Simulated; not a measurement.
# WO2: which magnetic order is lowest

A self-consistent run ends on one state, which hangs on the start. Several orders of WO2 are therefore started and their energies compared.

Calculated with an electronic-structure code; LDA with U = 0.9 eV on W d; plane-wave spin-polarised DFT, collinear, default PAW files, self-consistent single point.

## 1. The starting structure

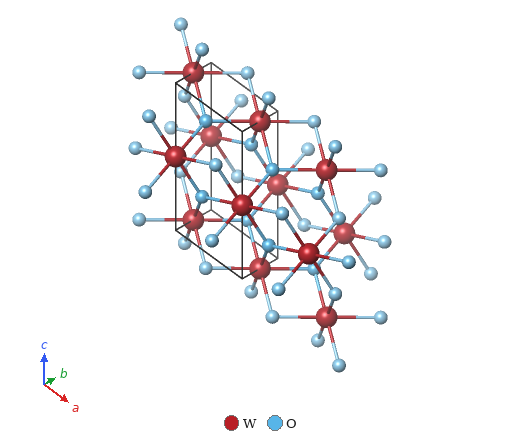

The starting structure, seen slightly off an axis (tungsten red, oxygen blue). 2×1×1 cells are drawn. Some periodic images of atoms are drawn too.

## 2. Run 1 (ferro ++)

The density is converged from the given moments; the state reached depends on that start.

All moments start parallel, the simplest order.

Contents of input.yaml:

```yaml
crystal:
  lattice:
    - [3.2125574343, 0.0, 0.0]
    - [0.0, 4.837014, 0.0]
    - [-3.1778773065, 0.0, 4.8044465663]
  atoms:
    - { symbol: W, position: [0.0, 0.5, 0.0], spin: 1.0 }
    - { symbol: W, position: [0.0, 0.0, 0.5], spin: 1.0 }
    - { symbol: O, position: [0.707661, 0.697736, 0.2040495] }
    - { symbol: O, position: [0.292339, 0.197736, 0.2959505] }
    - { symbol: O, position: [0.292339, 0.302264, 0.7959505] }
    - { symbol: O, position: [0.707661, 0.802264, 0.7040495] }
magnetization:
  spin_polarized: true
kpoints:
  mp_grid: { grid: [12, 6, 6] }
hamiltonian:
  xc: lda
  hubbard:
    sites: [{ species: W, l: d, u_eff: 0.9 }]
    projectors: ortho-atomic
scf:
  occupations: { method: fermi_dirac, width: 0.1 }
checkpoint:
  write: ground.run
  compress: false
  write_wavefunctions: false
  write_every: 100000
```

Command:

```console
$ dft run input.yaml --threads 4 --pin off --max-ram 8192MiB --backend cpu --events-out ev --progress --plain --runs-dir out
```

Numbers of over 12 decimals in the logs are rounded to 6 here.

Log:

```text
Engine: dft, aarch64-unknown-linux-gnu
Pseudopotentials: kind: paw
Pseudopotential: W, paw, valence charge 14, recommended cutoff 420 eV (normal), W.paw
Pseudopotential: O, paw, valence charge 6, recommended cutoff 420 eV (normal), O.paw
Functional definition: SPW92
  exchange = slater_x
  correlation = pw_c
Crystal: 6 atoms, lattice volume = 74.657 Å³
Basis set: ecut = 420 eV, 1459 PW (Γ)
Bands: 33, of which v1, the nominal top of the filled ones, is band 26 counted from 1 (25 counted from 0)
Symmetry: 4 space group operations
Space group: P21/c (ITA 14), of the structure as read, at distance tolerance 4.2e-5 Å
Magnetic group: BNS 14.75 (UNI 82), of the structure as read, at distance tolerance 4.2e-5 Å
k-points: 152 of 432
Non-local potential: W, projectors of the file, l = 0: 3, l = 1: 2, l = 2: 2, l = 3: 1
Non-local potential: O, projectors of the file, l = 0: 2, l = 1: 2, l = 2: 1
PAW form: soft (Blöchl's): semilocal exchange-correlation on the pseudo side does not see the compensation charge
PAW frozen core: W, regenerated for the run's functional, and the local potential with it (the file was generated under x = pbe(κ = 0.804, μ = 0.219515), c = pbe(β = 0.066725))
PAW frozen core: O, regenerated for the run's functional, and the local potential with it (the file was generated under x = pbe(κ = 0.804, μ = 0.219515), c = pbe(β = 0.066725))
PAW one-centre angular grid: W, 590 points (default); XC on 64 Gauss nodes
PAW one-centre angular grid: O, 110 points (default); XC on 64 Gauss nodes
Initial density: superposition of atomic densities (chi_scale 0.1, normalization cell, long waves kept (reshape's long-wave potential 0.00 eV rms))
Starting moments: Σ|m| = 2 μB on 2 of 6 sites
Initial wavefunctions: pseudopotential atomic-orbital guess
Functional: x = slater, c = lda
SCF iter   1: F=—  HF=-22480.056245 eV  |F-HF|=—  |Δ(HF+E_count)|=         —  Δρ=5.64e-2 (↑5.64e-2 ↓4.92e-2)  dr2=8.21e0  dr2_m=2.77e-1  M=1.441 μB ∫|m|=1.462 μB  β_m=0.30  ethr=3.10e-3  ⟨swp⟩=5.5  Hψ=41486  notcnv=0
preconditioner: auto → Kerker (q_TF=auto, 2.569 Å⁻¹)  [metal: Δε(μ)=0.002 eV  Ē_g=11.623 eV  σ=0.100 eV  W_gap=0.01  n_scr=18 (ndim 8)  ℏωp=25.8 eV  f_vac=0.000  D(μ)=5.13/eV (n_scr^D=62)]
spin=Collinear: Kerker preconditioning applied to the charge; magnetization (m = ρ↑ − ρ↓) channel mixes plain (no charge-response kernel on spin).
SCF iter   2: F=—  HF=-22478.585888 eV  |F-HF|=—  |Δ(HF+E_count)|=    1.47e0  Δρ=2.97e-2 (↑2.97e-2 ↓2.60e-2)  dr2=1.76e0  dr2_m=1.37e-1  M=1.422 μB ∫|m|=1.445 μB  β_m=0.30  ethr=3.10e-3  ⟨swp⟩=2.0  Hψ=18140  notcnv=0
SCF iter   3: F=—  HF=-22478.262175 eV  |F-HF|=—  |Δ(HF+E_count)|=   3.24e-1  Δρ=1.79e-2 (↑1.73e-2 ↓1.79e-2)  dr2=2.23e-1  dr2_m=6.94e-2  M=1.396 μB ∫|m|=1.421 μB  β_m=0.30  ethr=3.10e-3  ⟨swp⟩=2.2  Hψ=15332  notcnv=0
SCF iter   4: F=—  HF=-22478.236988 eV  |F-HF|=—  |Δ(HF+E_count)|=   2.52e-2  Δρ=8.06e-3 (↑7.62e-3 ↓8.06e-3)  dr2=3.63e-2  dr2_m=3.44e-2  M=1.421 μB ∫|m|=1.439 μB  β_m=0.30  ethr=4.28e-4  ⟨swp⟩=2.0  Hψ=16349  notcnv=0
SCF iter   5: F=—  HF=-22478.244667 eV  |F-HF|=—  |Δ(HF+E_count)|=   7.68e-3  Δρ=5.91e-3 (↑4.78e-3 ↓5.91e-3)  dr2=9.70e-3  dr2_m=1.80e-2  M=1.420 μB ∫|m|=1.436 μB  β_m=0.30  ethr=6.97e-5  ⟨swp⟩=2.2  Hψ=14752  notcnv=0
SCF iter   6: F=—  HF=-22478.249882 eV  |F-HF|=—  |Δ(HF+E_count)|=   5.21e-3  Δρ=4.29e-3 (↑4.29e-3 ↓3.45e-3)  dr2=2.31e-3  dr2_m=9.83e-3  M=1.417 μB ∫|m|=1.431 μB  β_m=0.30  ethr=1.86e-5  ⟨swp⟩=2.1  Hψ=17738  notcnv=0
Mixer restart at iter 6: flushing history
spin-set hold released at iteration 6 (site moments contracting): the magnetisation degrees of freedom join the quasi-Newton model from the next iteration; the mixer history was flushed
SCF iter   7: F=—  HF=-22478.252996 eV  |F-HF|=—  |Δ(HF+E_count)|=   3.11e-3  Δρ=3.05e-3 (↑3.05e-3 ↓2.53e-3)  dr2=5.31e-4  dr2_m=5.22e-3  M=1.421 μB ∫|m|=1.434 μB  β_m=0.65  ethr=4.45e-6  ⟨swp⟩=1.5  Hψ=13261  notcnv=0
SCF iter   8: F=—  HF=-22478.257760 eV  |F-HF|=—  |Δ(HF+E_count)|=   4.76e-3  Δρ=1.02e-3 (↑1.02e-3 ↓5.23e-4)  dr2=6.36e-4  dr2_m=2.52e-4  M=1.442 μB ∫|m|=1.451 μB  β_m=0.66  ethr=1.02e-6  ⟨swp⟩=2.1  Hψ=18649  notcnv=0
SCF iter   9: F=—  HF=-22478.257986 eV  |F-HF|=—  |Δ(HF+E_count)|=   2.26e-4  Δρ=6.26e-4 (↑6.26e-4 ↓2.60e-4)  dr2=9.77e-5  dr2_m=1.24e-4  M=1.450 μB ∫|m|=1.460 μB  β_m=0.83  ethr=1.02e-6  ⟨swp⟩=2.1  Hψ=15146  notcnv=0
[...]
SCF 1 converged in 15 iterations: F = -22478.258385 eV  dr2 = 9.61e-10
  greatest PAW one-centre occupation: 1.000 electrons in one spin orbital (limit 2), on the W atom at site 1 (counted from 0), in its partial waves of l = 0
Initial density: read from a saved state, or passed on in memory by an earlier SCF of this step, an earlier step, the calling program or the single point that the run made first
Starting moments: Σ|m| = 2 μB on 2 of 6 sites; this step starts from the density that it was given
Initial wavefunctions: those read from a saved state, or passed on in memory by an earlier step or the calling program
iter 1 solved again at ethr=1.85e-12 eV; its pass at ethr=1.92e-6 eV (dr2=9.60e-10 eV) is discarded
SCF iter   1: F=—  HF=-22478.258385 eV  |F-HF|=—  |Δ(HF+E_count)|=         —  Δρ=1.19e-6 (↑1.06e-6 ↓1.19e-6)  dr2=9.60e-10  dr2_m=5.74e-10  M=1.572 μB ∫|m|=1.583 μB  ethr=1.85e-12  ⟨swp⟩=1.0  Hψ=53853  notcnv=0
preconditioner: auto → Kerker (q_TF=auto, 2.569 Å⁻¹)  [metal: Δε(μ)=0.003 eV  Ē_g=10.553 eV  σ=0.100 eV  W_gap=0.01  n_scr=18 (ndim 8)  ℏωp=25.8 eV  f_vac=0.025  D(μ)=4.76/eV (n_scr^D=46)]
spin=Collinear: Kerker preconditioning applied to the charge; magnetization (m = ρ↑ − ρ↓) channel mixes plain (no charge-response kernel on spin).
SCF iter   2: F=—  HF=-22478.273968 eV  |F-HF|=—  |Δ(HF+E_count)|=   1.56e-2  Δρ=8.77e-3 (↑8.77e-3 ↓7.01e-3)  dr2=1.24e-1  dr2_m=9.46e-3  M=3.524 μB ∫|m|=3.563 μB  ethr=1.92e-6  ⟨swp⟩=1.0  Hψ=60122  notcnv=0
SCF iter   3: F=—  HF=-22478.248110 eV  |F-HF|=—  |Δ(HF+E_count)|=   2.59e-2  Δρ=1.71e-3 (↑1.70e-3 ↓1.71e-3)  dr2=1.92e-3  dr2_m=1.33e-3  M=3.503 μB ∫|m|=3.533 μB  ethr=1.92e-6  ⟨swp⟩=1.0  Hψ=35038  notcnv=0
SCF iter   4: F=—  HF=-22478.250905 eV  |F-HF|=—  |Δ(HF+E_count)|=   2.80e-3  Δρ=2.10e-4 (↑2.10e-4 ↓1.33e-4)  dr2=3.33e-5  dr2_m=9.49e-6  M=3.242 μB ∫|m|=3.264 μB  ethr=1.92e-6  ⟨swp⟩=1.0  Hψ=28531  notcnv=0
an SCF towards Hund's moment on open shells that bore less, with the run's symmetry operations kept, reached no lower state that the run goes on to. This is no proof of a minimum
iter 1 solved again at ethr=1.85e-12 eV; its pass at ethr=1.92e-6 eV (dr2=9.60e-10 eV) is discarded
SCF iter   1: F=—  HF=-22478.258385 eV  |F-HF|=—  |Δ(HF+E_count)|=         —  Δρ=1.19e-6 (↑1.06e-6 ↓1.19e-6)  dr2=9.60e-10  dr2_m=5.74e-10  M=1.572 μB ∫|m|=1.583 μB  ethr=1.85e-12  ⟨swp⟩=1.0  Hψ=53853  notcnv=0
spin=Collinear: Kerker preconditioning applied to the charge; magnetization (m = ρ↑ − ρ↓) channel mixes plain (no charge-response kernel on spin).
SCF iter   2: F=—  HF=-22478.252529 eV  |F-HF|=—  |Δ(HF+E_count)|=   5.86e-3  Δρ=1.00e-2 (↑6.64e-3 ↓1.00e-2)  dr2=1.06e-1  dr2_m=1.99e-2  M=3.781 μB ∫|m|=3.883 μB  ethr=1.92e-6  ⟨swp⟩=1.0  Hψ=59541  notcnv=0
SCF iter   3: F=—  HF=-22478.244619 eV  |F-HF|=—  |Δ(HF+E_count)|=   7.91e-3  Δρ=3.63e-3 (↑3.63e-3 ↓2.71e-3)  dr2=1.20e-2  dr2_m=3.10e-3  M=3.727 μB ∫|m|=3.778 μB  ethr=2.76e-6  ⟨swp⟩=1.0  Hψ=35606  notcnv=0
SCF iter   4: F=—  HF=-22478.250034 eV  |F-HF|=—  |Δ(HF+E_count)|=   5.42e-3  Δρ=9.50e-4 (↑9.50e-4 ↓5.05e-4)  dr2=6.12e-4  dr2_m=2.13e-4  M=3.426 μB ∫|m|=3.458 μB  ethr=1.92e-6  ⟨swp⟩=1.0  Hψ=29877  notcnv=0
an SCF towards Hund's moment on open shells that bore less, with the run's symmetry operations kept, reached no lower state that the run goes on to. This is no proof of a minimum
SCF converged after 15 iterations
Magnetization: 1.5723 μB (26.7861 up, 25.2139 down)
Absolute magnetization: 1.5832 μB (∫|ρ↑−ρ↓|, with the PAW one-centre terms)
Spin contamination: 0.0133 ħ² per cell (⟨S²⟩ above its minimum at these occupations)
Per-site moments (μB) at R_I (Å): [(0.396155, 0.841272), (0.396155, 0.841272), (0.010444, 0.841272), (0.010444, 0.841272), (0.010444, 0.841272), (0.010444, 0.841272)]
Free energy (F): -22478.258385 eV
Harris-Foulkes:  -22478.258385 eV  (|F-HF|=8.19e-10)
Internal energy: -22478.100747 eV  (E = F + TS)
E sigma→0 (E₀):  -22478.179566 eV
Entropy (-TS):   -0.157638 eV (-26.273 meV/atom)
Fermi energy:    12.298084 eV
--- Per-component energies (eV) ---
  E_band       = -442.805032
  E_kinetic    = 1578.957920
  E_local      = -3259.984949  (includes V_loc(G=0)·N_el)
  E_nonlocal   = 210.993888
  E_hartree    = 1135.239987
  E_xc         = -810.396633
  E_vxc        = -838.271048  (∫ρ·V_xc dr)
  E_hubbard    = 2.041973  (on-site DFT+U / exact-exchange correction)
  E_vhub       = 0.368156  (the Hubbard potential's part of the band-sum identity)
  E_paw        = -17205.887053  (= ΣΔE_a)
  E_vpaw       = -405.358805  (= ΣTr[D̂ρ^β])
  E_aug_tail   = 0.009967  (compensation charges beyond the density's cutoff)
  E_ewald      = -4130.029840
  E_core_change = 0.953992  (= ΣΔE_core)
  E_smearing   = -0.157638  (= −TS)
  E_closure    = 0.000000  (closes the sum)
  Σ components = -22478.258385   (vs F -22478.258385, Δ=0.00e0)
Occupation matrices written to <dir>
```

Elapsed: 1.8 min, on 4 threads of Arm Neoverse V1, shared host; peak memory 2.3 GiB; 6.7 min of CPU time.

Site moment by atom:

```
atom  site moment (μB)
  W1             0.396
  W2             0.396
  O3             0.010
  O4             0.010
  O5             0.010
  O6             0.010
```

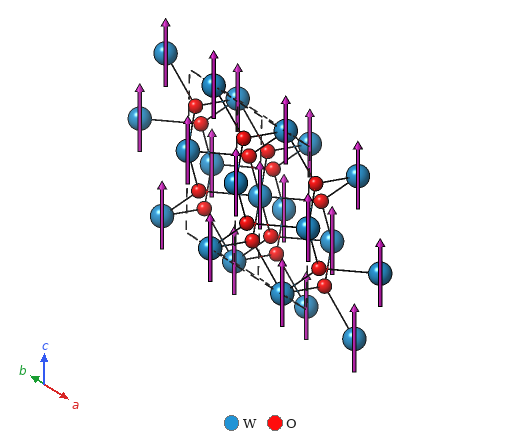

Site moment as arrows, the longest 0.396 μB. Up and down stand for the sign. Arrows give size and sign along the axis of quantisation, drawn up and down the page. 2×2×1 cells are drawn. Some periodic images of atoms are drawn too.

The run ends ferromagnetic, with moments up to 0.396 μB.

## 3. Run 2 (antiferro q=(1/2,0,0) +−+−)

Wavevectors q are in fractions of the reciprocal vectors of the first cell as typed.

Opposed moments come next; the k mesh has the same density, so that energies compare.

To compare like with like, the orbital state of the lowest run so far is carried over.

The cell is doubled to 12 atoms to hold this order.

Contents of input.yaml:

```yaml
crystal:
  lattice:
    - [6.4251148686, 0.0, 0.0]
    - [0.0, 4.837014, 0.0]
    - [-3.1778773065, 0.0, 4.8044465663]
  atoms:
    - { symbol: W, position: [0.0, 0.5, 0.0], spin: 1.0 }
    - { symbol: W, position: [0.5, 0.5, 0.0], spin: -1.0 }
    - { symbol: W, position: [0.0, 0.0, 0.5], spin: 1.0 }
    - { symbol: W, position: [0.5, 0.0, 0.5], spin: -1.0 }
    - { symbol: O, position: [0.3538305, 0.697736, 0.2040495] }
    - { symbol: O, position: [0.8538305, 0.697736, 0.2040495] }
    - { symbol: O, position: [0.1461695, 0.197736, 0.2959505] }
    - { symbol: O, position: [0.6461695, 0.197736, 0.2959505] }
    - { symbol: O, position: [0.1461695, 0.302264, 0.7959505] }
    - { symbol: O, position: [0.6461695, 0.302264, 0.7959505] }
    - { symbol: O, position: [0.3538305, 0.802264, 0.7040495] }
    - { symbol: O, position: [0.8538305, 0.802264, 0.7040495] }
magnetization:
  spin_polarized: true
kpoints:
  mp_grid: { grid: [6, 6, 6] }
hamiltonian:
  xc: lda
  hubbard:
    occupation_matrices:
      a0_more:
        matrix:
          - [0.4952, -0.0095, -0.0621, -0.0034, -0.0071]
          - [-0.0095, 0.4943, 0.0021, -0.0014, 0.1617]
          - [-0.0621, 0.0021, 0.453, 0.1134, -0.0008]
          - [-0.0034, -0.0014, 0.1134, 0.4954, -0.0074]
          - [-0.0071, 0.1617, -0.0008, -0.0074, 0.5025]
      a0_less:
        matrix:
          - [0.3703, -0.0004, -0.0234, 0.0031, 0.0018]
          - [-0.0004, 0.2936, 0.0, 0.0013, -0.0123]
          - [-0.0234, 0.0, 0.3722, 0.0378, 0.0003]
          - [0.0031, 0.0013, 0.0378, 0.3586, -0.0021]
          - [0.0018, -0.0123, 0.0003, -0.0021, 0.2936]
      a1_more:
        matrix:
          - [0.4952, -0.0095, 0.0621, -0.0034, 0.0071]
          - [-0.0095, 0.4943, -0.0021, -0.0014, -0.1617]
          - [0.0621, -0.0021, 0.453, -0.1134, -0.0008]
          - [-0.0034, -0.0014, -0.1134, 0.4954, 0.0074]
          - [0.0071, -0.1617, -0.0008, 0.0074, 0.5025]
      a1_less:
        matrix:
          - [0.3703, -0.0004, 0.0234, 0.0031, -0.0018]
          - [-0.0004, 0.2936, 0.0, 0.0013, 0.0123]
          - [0.0234, 0.0, 0.3722, -0.0378, 0.0003]
          - [0.0031, 0.0013, -0.0378, 0.3586, 0.0021]
          - [-0.0018, 0.0123, 0.0003, 0.0021, 0.2936]
    sites:
      - { site: 0, l: d, u_eff: 0.9, starting_ns: [{ spin: up, occupation_matrix: a0_more }, { spin: down, occupation_matrix: a0_less }] }
      - { site: 1, l: d, u_eff: 0.9, starting_ns: [{ spin: up, occupation_matrix: a0_less }, { spin: down, occupation_matrix: a0_more }] }
      - { site: 2, l: d, u_eff: 0.9, starting_ns: [{ spin: up, occupation_matrix: a1_more }, { spin: down, occupation_matrix: a1_less }] }
      - { site: 3, l: d, u_eff: 0.9, starting_ns: [{ spin: up, occupation_matrix: a1_less }, { spin: down, occupation_matrix: a1_more }] }
    projectors: ortho-atomic
scf:
  occupations: { method: fermi_dirac, width: 0.1 }
  lower_state_search: "off"
checkpoint:
  write: ground.run
  compress: false
  write_wavefunctions: false
  write_every: 100000
```

Log:

```text
[...]
Crystal: 12 atoms, lattice volume = 149.314 Å³
Basis set: ecut = 420 eV, 2907 PW (Γ)
Bands: 66, of which v1, the nominal top of the filled ones, is band 52 counted from 1 (51 counted from 0)
Symmetry: 4 space group operations
[...]
k-points: 80 of 216
[...]
Starting moments: Σ|m| = 4 μB on 4 of 12 sites
Starting magnetic order: antiferromagnet; a translation exchanges its spin sublattices: spin-degenerate at every k-point
[...]
the translation (0.5, 0, 0) carries every atom to within crystal.symmetry.tolerance of an atom of its element with the starting moment reversed, but both spin channels are solved: the dense FFT box has an odd point count along it
SCF iter   1: F=—  HF=-44960.422094 eV  |F-HF|=—  |Δ(HF+E_count)|=         —  Δρ=5.32e-2 (↑5.32e-2 ↓5.32e-2)  dr2=1.67e1  dr2_m=5.14e-1  M=0.000 μB ∫|m|=3.715 μB  β_m=0.30  ethr=3.10e-3  ⟨swp⟩=5.1  Hψ=40231  notcnv=0  defer=82
[...]
SCF iter  16: F=-44956.899457 eV  HF=-44956.899457 eV  |F-HF|=1.28e-9  |Δ(HF+E_count)|=   2.13e-9  Δρ=6.86e-7 (↑5.01e-7 ↓6.86e-7)  dr2=2.97e-9  dr2_m=1.62e-10  M=0.000 μB ∫|m|=5.658 μB  ethr=3.69e-11  ⟨swp⟩=1.0  Hψ=22018  notcnv=0
SCF 1 converged in 16 iterations: F = -44956.899457 eV  dr2 = 2.97e-9
[...]
SCF converged after 16 iterations
an eigenvalue changed by more than its tolerance at an iteration that met the thresholds in force, so the SCF went on 1 time: the last check found none over its tolerance
Magnetization: 0.0000 μB (52.0000 up, 52.0000 down)
Absolute magnetization: 5.6747 μB (∫|ρ↑−ρ↓|, with the PAW one-centre terms)
[...]
Per-site moments (μB) at R_I (Å): [(0.703348, 0.841272), (-0.703345, 0.841272), (0.703348, 0.841272), (-0.703345, 0.841272), (0.00342977, 0.841272), (-0.00342911, 0.841272), (-0.00342911, 0.841272), (0.00342977, 0.841272), (-0.00342911, 0.841272), (0.00342977, 0.841272), (0.00342977, 0.841272), (-0.00342911, 0.841272)]
Free energy (F): -44956.899457 eV
[...]
Internal energy: -44956.733397 eV  (E = F + TS)
E sigma→0 (E₀):  -44956.816427 eV
Entropy (-TS):   -0.166060 eV (-13.838 meV/atom)
Fermi energy:    12.220146 eV
[...]
--- Specified on-site occupations, and those of the state reported ---
  electrons in the specified blocks: 16.5148 specified, 16.4268 found
  site 0 (l=d) ↑: largest change of an orbital's occupation 0.2792; electrons 2.4404 specified, 2.7287 found; spectral distance 0.2284
[...]
site 1 (l=d) ↓: largest change of an orbital's occupation 0.2792; electrons 2.4404 specified, 2.7287 found; spectral distance 0.2284
[...]
Occupation matrices written to <dir>
```

Elapsed: 64 s, on 4 threads; peak memory 1.5 GiB; 4.1 min of CPU time.

Site moment by atom:

```
atom  site moment (μB)
  W1             0.703
  W2            -0.703
  W3             0.703
  W4            -0.703
  O5             0.003
  O6            -0.003
  O7            -0.003
  O8             0.003
  O9            -0.003
 O10             0.003
 O11             0.003
 O12            -0.003
```

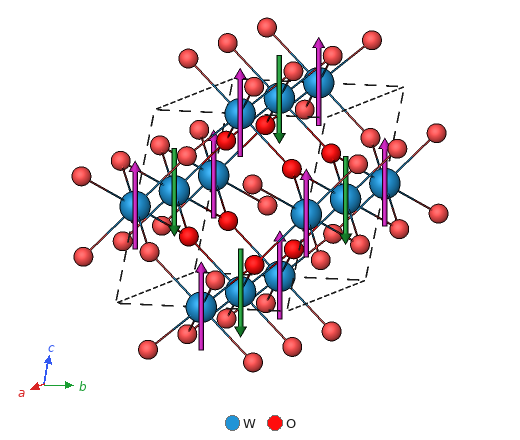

Site moment as arrows, the longest 0.703 μB. Up and down stand for the sign. Arrows give size and sign along the axis of quantisation, drawn up and down the page. The two directions have two colours. Some periodic images of atoms are drawn too.

The run ends antiferromagnetic, with moments up to 0.703 μB, 31.9 meV an atom below the first run in free energy.

(Part 1 of 2 ends here.)

[Logs and program files are shortened in this print: banners, set-up blocks, solver, clock and traceback lines can be left out without a mark of their own.]

[Logs are printed without paths, hosts, clocks, repeated set-up lines and the standing remarks that a program may print on its own settings, such as how far it seeks lower states.]

[Hosts, paths, dates, database ids (printed as entryN), source tags and the programs' standing remarks are cut or masked in the printed files.]

[Where a cell is said to come from a database of computed structures, the database is the Materials Project.]
